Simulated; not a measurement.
# B on the N site in Ge₃N₄: how the atoms around it move

B on the N site in Ge₃N₄, a crystal with space group P6₃/m: charge state −2, in a supercell of 56 atoms. The atoms were relaxed with PBEsol.

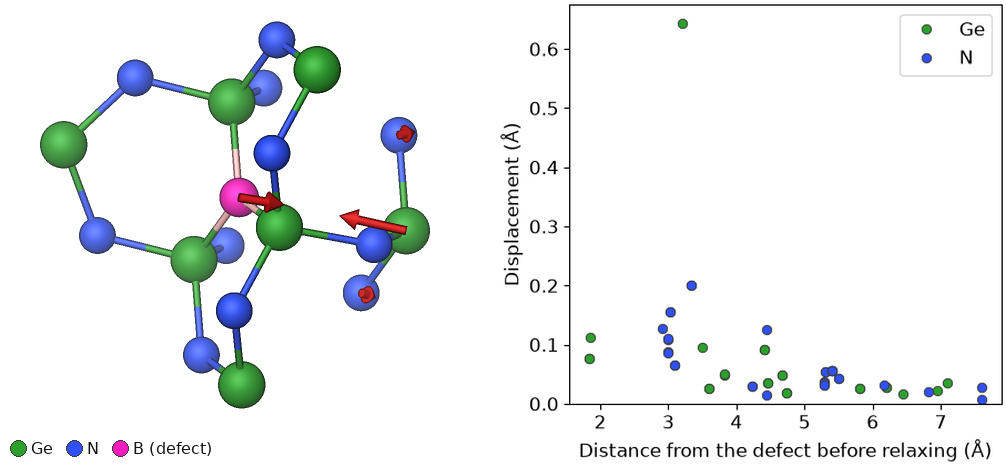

Left: the surroundings of the defect before relaxing, with arrows 2 times as long as the displacements. Right: how far each other atom moves.

The nearest neighbours of the B atom are three Ge. Their distance from it grows from 1.84 to 1.93 Å on average. Most of their motion is sideways. B itself leaves the site's centre by 0.45 Å. The largest displacement of another atom is 0.64 Å; beyond 4.0 Å, half the shortest distance between a defect and its periodic image, no atom moves by more than 0.13 Å.

The run (relaxation of atoms, PBEsol, Ge24BN31, 56 atoms, charge -2, k-mesh 1×1×1, cutoff 420 eV) took 59 s on 8 threads of Arm Neoverse V1, shared host.
